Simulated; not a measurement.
# SbAs: optical response

This session takes SbAs and sets out to find the equilibrium cell, tighten the relaxation for response calculations, derive Seebeck coefficients and conductivity over τ and get the dielectric function.

Method: DFT PBE+D3(BJ), scalar-relativistic, plane waves, PAW.

**Measured values to compare with.**

“Antimony arsenide: Chemical ordering in the compound SbAs”, 2012, arxiv:1210.1986 reports, for a bulk crystal of SbAs at 300 K: lattice constant a 4.0655 ± 0.0007 Å; lattice constant c 10.889 ± 0.003 Å.

The runs below are set against these values where they give the same quantity.

**1. The starting structure**

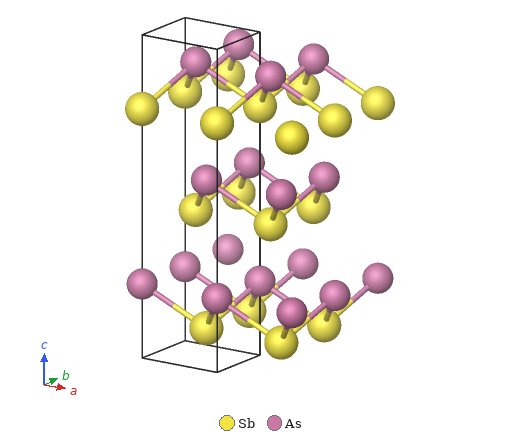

The starting structure, seen slightly off an axis (antimony yellow, arsenic pink). 2×2×1 cells are drawn. The cell drawn here is the conventional one.

Structure file:

```
Sb As
1.0
     2.03271    1.17359    3.71659
    -2.03271    1.17359    3.71659
     0.00000   -2.34718    3.71659
Sb As
1 1
Direct
  0.22910 0.22910 0.22910
  0.77090 0.77090 0.77090
```

The structure comes from the Materials Project (structure only).

**2. A first look at the start**

Input file input.yaml:

```yaml
crystal:
  lattice:
    - [2.0327141219, 1.1735880455, 3.7165943]
    - [-2.0327141219, 1.1735880455, 3.7165943]
    - [0.0, -2.3471760909, 3.7165943]
  atoms:
    - { symbol: Sb, position: [0.22909841, 0.22909841, 0.22909841] }
    - { symbol: As, position: [0.77089959, 0.77089959, 0.77089959] }
basis:
  ecutwfc: 420
kpoints:
  mp_grid: { grid: [6, 6, 6] }
hamiltonian:
  xc: pbe
  dispersion: d3bj
scf:
  occupations: { method: gaussian, width: 0.1 }
output:
  forces: true
  stress: true
  eigenvalues: true
```

Run with:

```sh
$ dft run input.yaml --threads 2 --pin off --max-ram 5120MiB --backend cpu --events-out ev --progress --plain --runs-dir out
```

The log of the run (excerpt; [...] marks lines left out):

```text
Warning: RAYON_NUM_THREADS=2 ignored (pool sized by the plan → 2); use --threads N
[...]
Pseudopotentials: kind: paw
Pseudopotential: Sb, paw, valence charge 15, recommended cutoff 420 eV (normal), Sb.paw
Pseudopotential: As, paw, valence charge 15, recommended cutoff 420 eV (normal), As.paw
Functional definition: PBE
[...]
Crystal: 2 atoms, lattice volume = 53.197 Å³
Basis set: ecut = 420 eV, 1027 PW (Γ), exchange–correlation on 60×60×60 points (8 copies of the dense FFT grid, shifted against one another)
Bands: 19, of which v1, the nominal top of the filled ones, is band 15 counted from 1 (14 counted from 0)
Symmetry: 6 space group operations
Space group: R3m (ITA 160), of the structure as read, at distance tolerance 3.8e-5 Å
[...]
SCF converged after 6 iterations
Free energy (F): -11341.539482 eV
[...]
E sigma→0 (E₀):  -11341.538637 eV
Entropy (-TS):   -0.001689 eV (-0.845 meV/atom)
Fermi energy:    9.839558 eV
[...]
--- Forces (eV/Å), atoms counted from 1 ---
  atom   1  Sb     0.00000000     0.00000000     0.11143508
  atom   2  As     0.00000000    -0.00000000    -0.11145232
[...]
--- Stress (GPa, compression-positive) ---
       -1.366141       0.000000       0.000000
        0.000000      -1.366141      -0.000000
       -0.000000      -0.000000      -2.328867
  P = ⅓ Tr σ = -1.6870 GPa (-16.870 kbar)
--- Band table (eV; the first three rows and the last of 32) ---
  k-point 0: bands = ["-26.0473", "-26.0473", "-26.0344", "-26.0344", "-26.0280", "-19.5194", "-19.5194", "-19.4881", "-19.4881", "-19.4809", "-3.6785", "4.3727", "7.6505", "8.0986", "8.0986", "11.7963", "12.7580", "12.7580", "15.9999"]
[...]
```

Run time: 1.3 s. Hardware: 2 threads of Arm Neoverse V2, shared host; peak memory 0.34 GiB.

Read-out: pressure -1.7 GPa, largest force 0.11 eV/Å, gap on this mesh none (metal). By this gap the next run takes a mesh of 12×12×12.

[end of part 1 of 4]
